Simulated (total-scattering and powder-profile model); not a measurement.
# ZnS: G(r) from the crystal structure

Wurtzite-2H (ZnS) in the hexagonal space group P6₃mc, with a = 3.811 Å and c = 6.234 Å. Total scattering of X-rays by this structure would give the G(r) below, computed and cut at Q = 24 Å⁻¹.

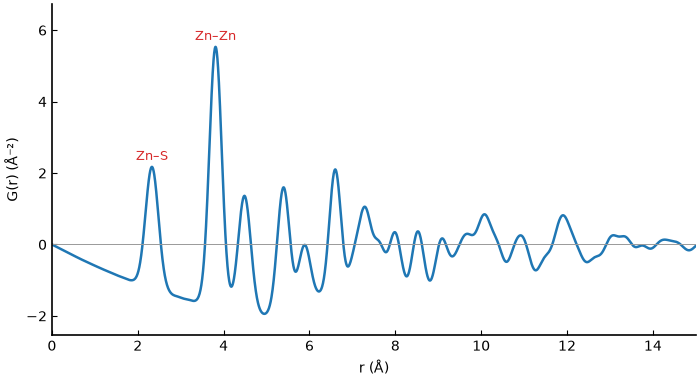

Zn–S pairs make the first peak, at 2.33 Å. In the structure Zn has four S neighbours at 2.31 to 2.40 Å. Next come S–S pairs at 3.81 Å, Zn–Zn pairs at 3.81 Å and Zn–S pairs at 3.83 Å. With X-rays a pair counts by the product of its electrons: Zn–Zn weighs 3.5 times as much as S–S. The crystal is a sphere 20 Å across. Pairs farther apart than that don't exist, so G(r) dies out towards it.
